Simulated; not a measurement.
# TiPd (P4/mmm): ballistic conductance

Aim: how many channels does TiPd (P4/mmm) offer at the Fermi level, and how does that depend on direction?

Calculated with an electronic-structure code; plane-wave DFT, r2SCAN, PAW files; ballistic transport by layer matching (Landauer), zero bias.

## Step 1: Set-up

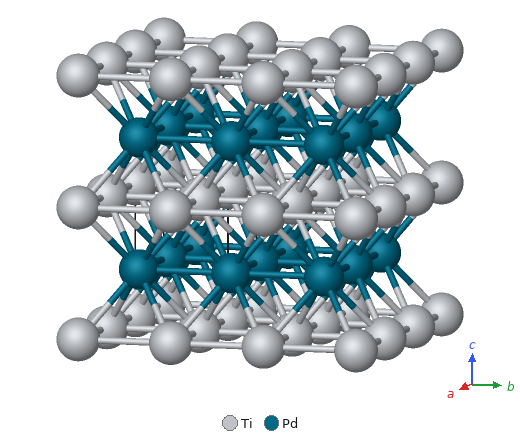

The starting structure, seen slightly off an axis (titanium light grey, palladium blue). 3×3×2 cells are drawn. Some periodic images of atoms are drawn too.

## Step 2: Ground state

A single point of the primitive cell comes first: the pressure and the density of states show where the cell and the Fermi level stand, and the states by energy give velocity sums over the whole Fermi surface.

input.yaml

```yaml
crystal:
  lattice:
    - [2.81470904, 0.0, 0.0]
    - [0.0, 2.81470904, 0.0]
    - [0.0, 0.0, 3.86576424]
  atoms:
    - { symbol: Ti, position: [0.0, 0.0, 0.0] }
    - { symbol: Pd, position: [0.5, 0.5, 0.5] }
hamiltonian:
  xc: r2scan
scf:
  occupations: { method: fermi_dirac, width: 0.05 }
kpoints:
  mp_grid: { grid: [14, 14, 11] }
output:
  states_by_energy: { minimum_broadening: 0.025 }
  dos: { projected: false, e_range: [-8, 6], de: 0.05 }
  forces: true
  stress: true
```

The run is started by

```bash
dft run input.yaml --threads 2 --pin off --max-ram 4096MiB --backend cpu --events-out ev --progress --plain --runs-dir out
```

Numbers of over 12 decimals in the logs are rounded to 6 here.

What it wrote:

```text
Engine: dft, aarch64-unknown-linux-gnu
Pseudopotentials: kind: paw
Pseudopotential: Ti, paw, valence charge 12, recommended cutoff 500 eV (meta_gga), Ti.paw
Pseudopotential: Pd, paw, valence charge 18, recommended cutoff 500 eV (meta_gga), Pd.paw
Functional definition: r2SCAN
  parameter k0 = 0.174
  parameter k1 = 0.065
  parameter a1 = 4.9479
  exchange = r2scan_x(k0 = k0, k1 = k1, a1 = a1)
  correlation = r2scan_c
Crystal: 2 atoms, lattice volume = 30.627 Å³
Basis set: ecut = 500 eV, 775 PW (Γ), exchange–correlation on 96×96×120 points (64 copies of the dense FFT grid, shifted against one another)
Bands: 19, of which v1, the nominal top of the filled ones, is band 15 counted from 1 (14 counted from 0)
Symmetry: 16 space group operations
Space group: P4/mmm (ITA 123), of the structure as read, at distance tolerance 3.1e-5 Å
k-points: 216 of 2156
Non-local potential: Ti, projectors of the file, l = 0: 3, l = 1: 2, l = 2: 3, l = 3: 1
Non-local potential: Pd, projectors of the file, l = 0: 2, l = 1: 2, l = 2: 2, l = 3: 1
PAW form: soft (Blöchl's): semilocal exchange-correlation on the pseudo side does not see the compensation charge
PAW frozen core: Ti, regenerated for the run's functional (the file was generated under x = pbe(κ = 0.804, μ = 0.219515), c = pbe(β = 0.066725))
PAW frozen core: Pd, regenerated for the run's functional (the file was generated under x = pbe(κ = 0.804, μ = 0.219515), c = pbe(β = 0.066725))
PAW one-centre angular grid: Ti, 590 points (default); XC on 160 Gauss nodes
PAW one-centre angular grid: Pd, 590 points (default); XC on 160 Gauss nodes
Initial density: superposition of atomic densities (neutral atoms: chi_scale 0, normalization atom), corrected by the library's trained network
Initial wavefunctions: pseudopotential atomic-orbital guess
Functional: x = r2scan, c = r2scan; τ floored in thin density (d = 2e-4 eV/Å³)
SCF iter   1: F=—  HF=-9491.172826 eV  |F-HF|=—  |Δ(HF+E_count)|=         —  Δρ=2.54e-2  dr2=3.35e-1  dr2_τ=2.84e-2  ethr=1.77e-3  ⟨swp⟩=5.3  Hψ=16631  notcnv=0
preconditioner: auto → none  [metal: Δε(μ)=0.009 eV  Ē_g=5.474 eV  σ=0.050 eV  W_gap=0.04  n_scr=6 (ndim 8)  ℏωp=25.1 eV  f_vac=0.000  D(μ)=2.25/eV (n_scr^D=28)  sad-step TF]
SCF iter   2: F=—  HF=-9491.181998 eV  |F-HF|=—  |Δ(HF+E_count)|=   9.17e-3  Δρ=1.31e-2  dr2=3.53e-2  dr2_τ=1.21e-2  ethr=1.12e-3  ⟨swp⟩=2.0  Hψ=6580  notcnv=0  defer=4
SCF iter   3: F=—  HF=-9491.180756 eV  |F-HF|=—  |Δ(HF+E_count)|=   1.24e-3  Δρ=4.20e-3  dr2=1.81e-3  dr2_τ=2.56e-4  ethr=1.18e-4  ⟨swp⟩=2.0  Hψ=6383  notcnv=0  defer=4
SCF iter   4: F=—  HF=-9491.181569 eV  |F-HF|=—  |Δ(HF+E_count)|=   8.13e-4  Δρ=2.41e-3  dr2=1.48e-3  dr2_τ=1.24e-4  ethr=6.04e-6  ⟨swp⟩=2.0  Hψ=7028  notcnv=0  defer=4
SCF iter   5: F=—  HF=-9491.181563 eV  |F-HF|=—  |Δ(HF+E_count)|=   6.63e-6  Δρ=5.38e-4  dr2=3.23e-5  dr2_τ=6.98e-6  ethr=4.93e-6  ⟨swp⟩=2.3  Hψ=5830  notcnv=0  defer=4
SCF iter   6: F=—  HF=-9491.181581 eV  |F-HF|=—  |Δ(HF+E_count)|=   1.81e-5  Δρ=1.20e-4  dr2=2.27e-6  dr2_τ=2.55e-7  ethr=1.08e-7  ⟨swp⟩=2.0  Hψ=5570  notcnv=0  defer=4
SCF iter   7: F=-9491.181582 eV  HF=-9491.181582 eV  |F-HF|=3.37e-8  |Δ(HF+E_count)|=   1.04e-6  Δρ=2.14e-5  dr2=6.18e-8  dr2_τ=2.10e-9  ethr=3.33e-10  ⟨swp⟩=3.1  Hψ=16405  notcnv=0
the search or the solves at the SCF's close seem to have found levels that the self-consistency loop had missed (the run counts 1). By its estimate they hold under 1e-12 electrons; where the run keeps them, the occupations were computed again with them
SCF 1 converged in 7 iterations: F = -9491.181582 eV  dr2 = 6.18e-8
  greatest PAW one-centre occupation: 1.003 electrons in one spin orbital (limit 2), on the Pd atom at site 1 (counted from 0), in its partial waves of l = 0
NSCF: frozen V_eff on 8 k-points
SCF converged after 7 iterations
Free energy (F): -9491.181582 eV
Harris-Foulkes:  -9491.181582 eV  (|F-HF|=3.37e-8)
Internal energy: -9491.161833 eV  (E = F + TS)
E sigma→0 (E₀):  -9491.171708 eV
Entropy (-TS):   -0.019748 eV (-9.874 meV/atom)
Fermi energy:    17.682061 eV
--- Per-component energies (eV) ---
  E_band       = -333.744778
  E_kinetic    = 788.023292
  E_local      = -2672.371177  (includes V_loc(G=0)·N_el)
  E_nonlocal   = 222.175449
  E_hartree    = 1097.851205
  E_xc         = -254.542940
  E_vxc        = -368.202759  (∫ρ·V_xc dr)
  E_paw        = -4827.445320  (= ΣΔE_a)
  E_vpaw       = -526.008961  (= ΣTr[D̂ρ^β])
  E_aug_tail   = 0.000204  (compensation charges beyond the density's cutoff)
  E_vtau       = 26.931034  (kinetic-family band-sum trace: ∫τ·v_τ [+ j·A + Jᵃ·Aᵃ] dr)
  E_ewald      = -3844.147002
  E_core_change = -0.705544  (= ΣΔE_core)
  E_smearing   = -0.019748  (= −TS)
  E_closure    = -0.000000  (closes the sum)
  Σ components = -9491.181582   (vs F -9491.181582, Δ=0.00e0)
--- Forces (eV/Å), atoms counted from 1 ---
  atom   1  Ti     0.00000000     0.00000000     0.00000000
  atom   2  Pd     0.00000000    -0.00000000     0.00000000
  max |Σ_I F_I| component: 6.31e-30 eV/Å
--- Stress (GPa, compression-positive) ---
        0.103920       0.000000       0.000000
        0.000000       0.103920       0.000000
        0.000000       0.000000      -0.782642
  P = ⅓ Tr σ = -0.1916 GPa (-1.916 kbar)
--- Band table (eV; the first three rows and the last of 216) ---
  k-point 0: bands = [... 11 lower, 14.5906, 14.5906, 15.6553, 17.1882, 18.4051, 20.5098, 20.5098, 20.8827]
  k-point 1: bands = [... 11 lower, 14.6095, 14.6095, 15.6601, 17.1384, 18.2620, 20.4215, 20.4215, 20.5773]
  k-point 2: bands = [... 11 lower, 14.6616, 14.6616, 15.6732, 17.0039, 17.7786, 19.9472, 20.1923, 20.1923]
  k-point 215: bands = [... 11 lower, 14.8315, 15.6760, 16.6258, 16.6258, 16.7182, 19.9385, 21.6014, 25.9306]
```

Elapsed: 1.7 min, on 2 threads of Arm Neoverse V2, shared host; peak memory 0.96 GiB.

In the SCF lines HF is the Harris–Foulkes energy and dr2 the Hartree energy of the density residual, in eV; the loop may stop once dr2 is under the threshold and the program's other checks hold. Hψ counts applications of the Hamiltonian.

Numbers from this step:

| Property | Result |
| --- | --- |
| free energy | -9491.1816 eV |
| energy at zero smearing | -9491.1717 eV |
| Fermi energy | 17.68 eV |
| pressure | -0.1916 GPa |

The density of states has structure finer than the step of the table below, so its rows give means over 0.5 eV, whole bins alone (the curve runs from -8 to 1.35 eV). Peaks (eV: height): -4.55: 4.98, -3.95: 3.17, -3.05: 4.41, 0.20: 2.53, 1.25: 4.05.

Cut short of the highest computed levels, where the bands run out. Density of states against energy, zero at the Fermi level; means over each step:

| energy (eV) | density of states (states/eV a cell) |
| --- | --- |
| -7.5 | 0.0444 |
| -7.0 | 0.129 |
| -6.5 | 0.207 |
| -6.0 | 0.373 |
| -5.5 | 1.55 |
| -5.0 | 4.09 |
| -4.5 | 4.08 |
| -4.0 | 2.73 |
| -3.5 | 3.41 |
| -3.0 | 3.37 |
| -2.5 | 1.64 |
| -2.0 | 1.02 |
| -1.5 | 0.953 |
| -1.0 | 1.27 |
| -0.5 | 2.06 |
| 0.0 | 2.31 |
| 0.5 | 2.08 |
| 1.0 | 2.15 |

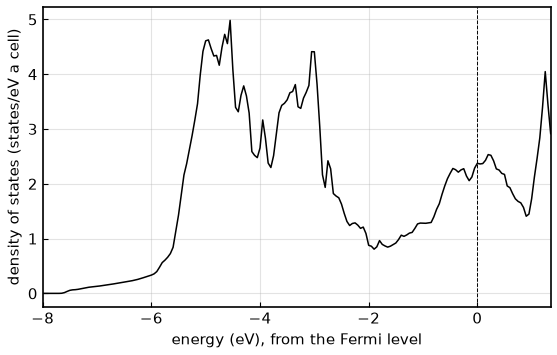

Density of states against energy.

The pressure of -0.19 GPa shows that this functional would shrink the cell, by an amount that the stiffness sets; the lattice is kept as given.

## Step 3: Current along the normal of (001)

The cell is set up so that its first two vectors span the (001) plane. A perfect crystal passes every channel, so the count of right-moving states at the Fermi level is the result. The mesh across the current, 30×30, is finer than the density's, because channels open and close sharply across the zone. Energies from -0.27 to 0.27 eV in steps of 0.036 eV cover the slope of the Fermi function at 300 K, so the program can form a conductance.

input.yaml, the sections that differ from step 2:

```yaml
kpoints:
  mp_grid: { grid: [14, 14, 10] }
output:
  transmission:
    leads: [[0, 0]]
    kmesh: [30, 30]
    e_range: [-0.27, 0.27]
    de: 0.036
# crystal, hamiltonian, scf: as in step 2
```

What it wrote:

```text
[...]
Crystal: 2 atoms, lattice volume = 30.627 Å³
Basis set: ecut = 500 eV, 775 PW (Γ), exchange–correlation on 96×96×120 points (64 copies of the dense FFT grid, shifted against one another)
Bands: 19, of which v1, the nominal top of the filled ones, is band 15 counted from 1 (14 counted from 0)
Symmetry: 16 space group operations
[...]
k-points: 216 of 1960
[...]
SCF iter   1: F=—  HF=-9491.172066 eV  |F-HF|=—  |Δ(HF+E_count)|=         —  Δρ=2.56e-2  dr2=3.37e-1  dr2_τ=2.85e-2  ethr=1.77e-3  ⟨swp⟩=5.3  Hψ=16643  notcnv=0
[...]
SCF iter   7: F=-9491.180122 eV  HF=-9491.180122 eV  |F-HF|=4.61e-8  |Δ(HF+E_count)|=   1.14e-6  Δρ=2.44e-5  dr2=7.45e-8  dr2_τ=2.21e-9  ethr=3.33e-10  ⟨swp⟩=1.8  Hψ=11338  notcnv=0
[...]
SCF 1 converged in 7 iterations: F = -9491.180122 eV  dr2 = 7.45e-8
[...]
transmission: 84 of 816 steps passed
transmission: 168 of 816 steps passed
[...]
transmission: 816 of 816 steps passed
SCF converged after 7 iterations
Free energy (F): -9491.180122 eV
[...]
Internal energy: -9491.159824 eV  (E = F + TS)
E sigma→0 (E₀):  -9491.169973 eV
Entropy (-TS):   -0.020298 eV (-10.149 meV/atom)
Fermi energy:    17.673970 eV
[...]
--- Band table (eV; the first three rows and the last of 216) ---
  k-point 0: bands = [... 11 lower, 14.5931, 14.5931, 15.6550, 17.1855, 18.4032, 20.5077, 20.5077, 20.8829]
  k-point 1: bands = [... 11 lower, 14.6159, 14.6159, 15.6608, 17.1256, 18.2291, 20.4018, 20.4018, 20.5202]
  k-point 2: bands = [... 11 lower, 14.6777, 14.6777, 15.6762, 16.9673, 17.6338, 19.8233, 20.1346, 20.1346]
  k-point 215: bands = [... 11 lower, 15.1145, 15.3871, 16.5825, 16.5825, 16.7181, 19.9228, 21.5972, 26.4611]
--- Transmission ---
  basis      : 89 plane waves across, 6 finite elements along
  points     : 136, standing for a mesh of 30 x 30
  filling    : by the input's occupations and mesh, since the crystals that have channels conduct as metals do. If one of these is a semiconductor, that mesh has misplaced its level
  energies   : 16 from -0.270000 to 0.270000 eV about the Fermi level, 0.036000 eV apart; the leads are filled to 0.000000 eV, and channels, transmission and decay are at 0.018000 eV
  crystal 0  : Ti1Pd1, at the sites [0, 0], period 3.8658 Å: whole cells are its period
    offset         : up to 0.0000 Å between an atom of the period and one for which it stands
    filled         : 1.0 meV over the level at which it is neutral
    channels       : 1.173333e0 a spin
    conductance    : 1.1670e15 S/m² at 300 K; may be off by some 0.0 % by where its bands' edges are placed, 4.0 % from the k-mesh, 0.0 % from the distance to neutral
    slowest decay  : 0.0085 /Å at (0.5000, 0.1333)
```

Wall time 1.7 min (2 threads); peak memory 0.45 GiB; 3.2 min of CPU time.

Numbers from this step:

```yaml
free_energy: -9491.1801 eV
energy_at_zero_smearing: -9491.1700 eV
fermi_energy: 17.67 eV
cell_area: 7.923 Å²
ballistic_conductance_of_the_lead: 1.17e15 S/m²
estimated_errors_of_the_lead_s_conductance: 0, 4, 0 % (band edges, k-mesh, distance from neutral)
lead_conductance_per_cell: 1.193 G₀
```

Per spin. Open channels, zone mean, lead against energy, zero at the Fermi level:

| energy (eV) | open channels, zone mean, lead |
| --- | --- |
| -0.270 | 1.26 |
| -0.234 | 1.23 |
| -0.198 | 1.19 |
| -0.162 | 1.18 |
| -0.126 | 1.18 |
| -0.090 | 1.20 |
| -0.054 | 1.21 |
| -0.018 | 1.19 |
| 0.018 | 1.17 |
| 0.054 | 1.2 |
| 0.090 | 1.19 |
| 0.126 | 1.17 |
| 0.162 | 1.16 |
| 0.198 | 1.17 |
| 0.234 | 1.16 |
| 0.270 | 1.14 |

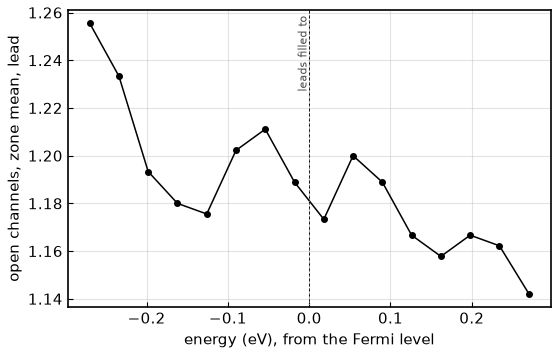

Open channels, zone mean, lead, plotted against energy.

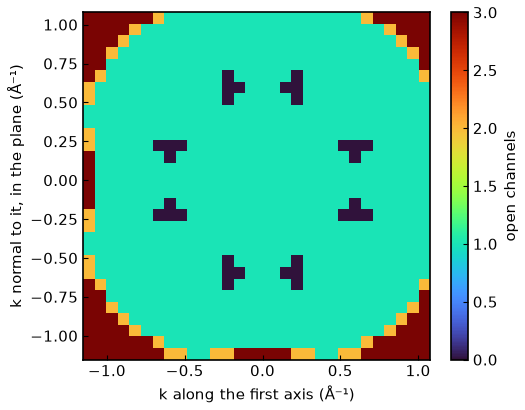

Open channels over k1 and k2. At -0.0180 eV from the Fermi level (the log's summary may quote the solved energy on the other side of it).

K parallel (0, 0); listed up to 1.5 Å⁻¹. The Im kz of the slowest decaying states by energy, zero at the Fermi level:

| energy (eV) | decay 1 (Å⁻¹) | decay 2 (Å⁻¹) | decay 3 (Å⁻¹) | decay 4 (Å⁻¹) |
| --- | --- | --- | --- | --- |
| -0.270 | 0.291 | 0.545 | 0.594 | 1.05 |
| -0.234 | 0.312 | 0.541 | 0.591 | 1.05 |
| -0.198 | 0.331 | 0.536 | 0.589 | 1.05 |
| -0.162 | 0.348 | 0.532 | 0.586 | 1.05 |
| -0.126 | 0.365 | 0.528 | 0.583 | 1.06 |
| -0.090 | 0.380 | 0.523 | 0.580 | 1.06 |
| -0.054 | 0.394 | 0.518 | 0.577 | 1.06 |
| -0.018 | 0.407 | 0.514 | 0.574 | 1.06 |
| 0.018 | 0.420 | 0.509 | 0.570 | 1.06 |
| 0.054 | 0.432 | 0.503 | 0.567 | 1.06 |
| 0.090 | 0.444 | 0.498 | 0.563 | 1.06 |
| 0.126 | 0.455 | 0.492 | 0.559 | 1.06 |
| 0.162 | 0.465 | 0.487 | 0.556 | 1.06 |
| 0.198 | 0.475 | 0.481 | 0.552 | 1.06 |
| 0.234 | 0.474 | 0.485 | 0.548 | 1.06 |
| 0.270 | 0.468 | 0.494 | 0.544 | 1.06 |

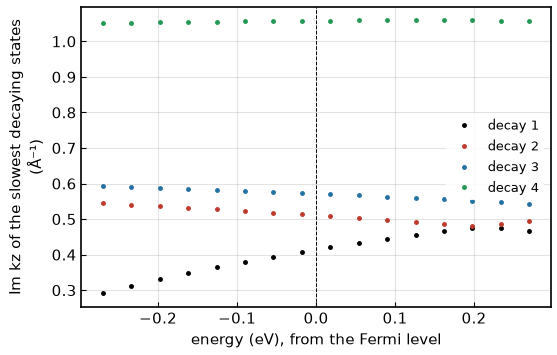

Im kz of the slowest decaying states against energy.

The program's largest error estimate for it is 4 %, from the k-mesh.

By hand: G/A = G0 N/A = 7.748×10⁻⁵ S × 1.193 / 7.923×10⁻²⁰ m² = 1.17×10¹⁵ S/m², with N the thermal mean of the channels per spin.

## Step 4: Current along the normal of (100)

The cell is set up so that its first two vectors span the (100) plane. A perfect crystal passes every channel, so the count of right-moving states at the Fermi level is the result.

This run holds the same structure in another cell (b 2.815 → 3.866 Å, c 3.866 → 2.815 Å).

input.yaml

```yaml
crystal:
  lattice:
    - [2.81470904, 0.0, 0.0]
    - [0.0, 3.86576424, 0.0]
    - [0.0, 0.0, 2.81470904]
  atoms:
    - { symbol: Ti, position: [0.0, 0.0, 0.0] }
    - { symbol: Pd, position: [0.5, 0.5, 0.5] }
hamiltonian:
  xc: r2scan
scf:
  occupations: { method: fermi_dirac, width: 0.05 }
kpoints:
  mp_grid: { grid: [14, 10, 14] }
output:
  transmission:
    leads: [[0, 0]]
    kmesh: [30, 22]
    e_range: [-0.27, 0.27]
    de: 0.036
```

What it wrote:

```text
[...]
Crystal: 2 atoms, lattice volume = 30.627 Å³
Basis set: ecut = 500 eV, 775 PW (Γ), exchange–correlation on 96×120×96 points (64 copies of the dense FFT grid, shifted against one another)
Bands: 19, of which v1, the nominal top of the filled ones, is band 15 counted from 1 (14 counted from 0)
Symmetry: 16 space group operations
[...]
k-points: 216 of 1960
[...]
SCF iter   1: F=—  HF=-9491.172073 eV  |F-HF|=—  |Δ(HF+E_count)|=         —  Δρ=2.56e-2  dr2=3.37e-1  dr2_τ=2.86e-2  ethr=1.77e-3  ⟨swp⟩=5.3  Hψ=16659  notcnv=0
[...]
SCF iter   7: F=-9491.180122 eV  HF=-9491.180122 eV  |F-HF|=4.48e-8  |Δ(HF+E_count)|=   1.13e-6  Δρ=2.43e-5  dr2=7.47e-8  dr2_τ=2.18e-9  ethr=3.33e-10  ⟨swp⟩=1.8  Hψ=11366  notcnv=0
[...]
SCF 1 converged in 7 iterations: F = -9491.180122 eV  dr2 = 7.47e-8
[...]
transmission: 80 of 768 steps passed
transmission: 156 of 768 steps passed
[...]
transmission: 768 of 768 steps passed
SCF converged after 7 iterations
Free energy (F): -9491.180122 eV
[...]
Internal energy: -9491.159824 eV  (E = F + TS)
E sigma→0 (E₀):  -9491.169973 eV
Entropy (-TS):   -0.020298 eV (-10.149 meV/atom)
Fermi energy:    17.673971 eV
[...]
--- Band table (eV; the first three rows and the last of 216) ---
  k-point 0: bands = [... 11 lower, 14.5931, 14.5931, 15.6550, 17.1855, 18.4032, 20.5077, 20.5077, 20.8829]
  k-point 1: bands = [... 11 lower, 14.5121, 14.6163, 15.5960, 17.2371, 18.4136, 19.6949, 20.4835, 20.7811]
  k-point 2: bands = [... 11 lower, 14.2932, 14.6823, 15.4344, 17.3539, 18.4701, 18.8565, 20.4143, 20.5038]
  k-point 215: bands = [... 11 lower, 15.1145, 15.3871, 16.5825, 16.5825, 16.7181, 19.9228, 21.5972, 26.4611]
--- Transmission ---
  basis      : 113 plane waves across, 4 finite elements along
  points     : 192, standing for a mesh of 30 x 22
[...]
crystal 0  : Ti1Pd1, at the sites [0, 0], period 2.8147 Å: whole cells are its period
[...]
filled         : 1.8 meV over the level at which it is neutral
    channels       : 1.515152e0 a spin
[...]
slowest decay  : 0.0406 /Å at (0.3333, 0.3182)
```

Elapsed: 7.2 min, on 2 threads; peak memory 0.45 GiB; 7.5 min of CPU time.

This step gave:

```yaml
cell_area: 10.88 Å²
ballistic_conductance_of_the_lead: 1.09e15 S/m²
estimated_errors_of_the_lead_s_conductance: 0, 3.7, 0.1 % (band edges, k-mesh, distance from neutral)
lead_conductance_per_cell: 1.524 G₀
```

Per spin. Table of open channels, zone mean, lead by energy, zero at the Fermi level:

| energy (eV) | open channels, zone mean, lead |
| --- | --- |
| -0.270 | 1.43 |
| -0.234 | 1.42 |
| -0.198 | 1.39 |
| -0.162 | 1.39 |
| -0.126 | 1.42 |
| -0.090 | 1.46 |
| -0.054 | 1.5 |
| -0.018 | 1.55 |
| 0.018 | 1.52 |
| 0.054 | 1.56 |
| 0.090 | 1.55 |
| 0.126 | 1.58 |
| 0.162 | 1.6 |
| 0.198 | 1.65 |
| 0.234 | 1.65 |
| 0.270 | 1.65 |

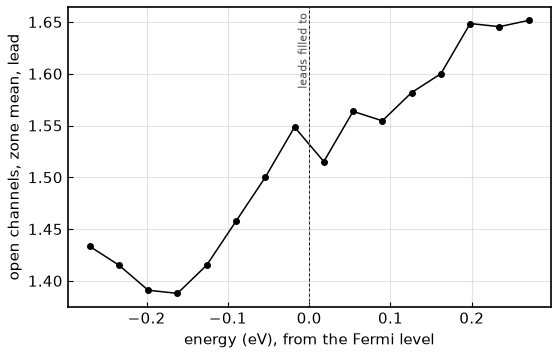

Open channels, zone mean, lead against energy.

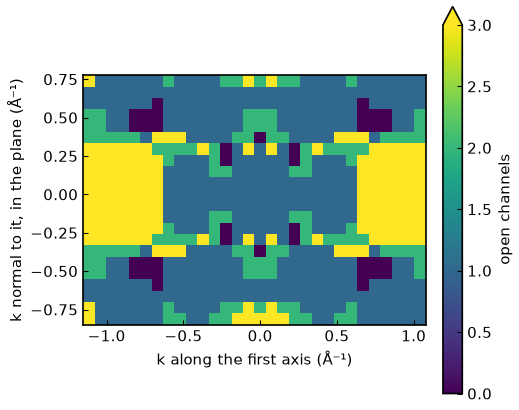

Open channels over k1 and k2. At -0.0180 eV from the Fermi level (the log's summary may quote the solved energy on the other side of it).

K parallel (0, 0); listed up to 1.5 Å⁻¹. Table of Im kz of the slowest decaying states by energy, zero at the Fermi level:

| energy (eV) | decay 1 (Å⁻¹) | decay 2 (Å⁻¹) | decay 3 (Å⁻¹) | decay 4 (Å⁻¹) |
| --- | --- | --- | --- | --- |
| -0.270 | 0.210 | 0.675 | 0.683 | 0.756 |
| -0.234 | 0.0422 | 0.216 | 0.680 | 0.685 |
| -0.198 | 0.128 | 0.220 | 0.684 | 0.688 |
| -0.162 | 0.171 | 0.224 | 0.688 | 0.690 |
| -0.126 | 0.202 | 0.226 | 0.692 | 0.692 |
| -0.090 | 0.227 | 0.229 | 0.695 | 0.696 |
| -0.054 | 0.230 | 0.247 | 0.697 | 0.700 |
| -0.018 | 0.232 | 0.264 | 0.699 | 0.704 |
| 0.018 | 0.233 | 0.279 | 0.701 | 0.701 |
| 0.054 | 0.233 | 0.292 | 0.693 | 0.704 |
| 0.090 | 0.234 | 0.303 | 0.686 | 0.706 |
| 0.126 | 0.234 | 0.313 | 0.678 | 0.708 |
| 0.162 | 0.233 | 0.321 | 0.670 | 0.710 |
| 0.198 | 0.233 | 0.329 | 0.662 | 0.712 |
| 0.234 | 0.232 | 0.335 | 0.654 | 0.714 |
| 0.270 | 0.232 | 0.340 | 0.646 | 0.716 |

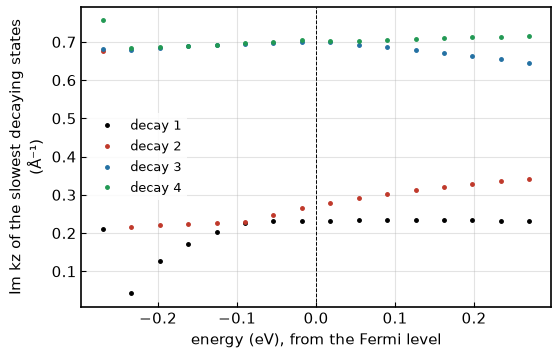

Im kz of the slowest decaying states, plotted against energy.

The ballistic conductance of the lead is 1.1e15 S/m², 7.0 % under the 1.2e15 S/m² of the last finished run, no more than the error estimates, leads' steps apart, of 4 and 3.7 % together.

(Continued in part 2 of 3.)

[Logs are printed without paths, hosts, clocks, repeated set-up lines and the standing remarks that a program may print on its own settings, such as how far it seeks lower states.]

[Hosts, paths, dates, database ids (printed as entryN), source tags and the programs' standing remarks are cut or masked in the printed files.]
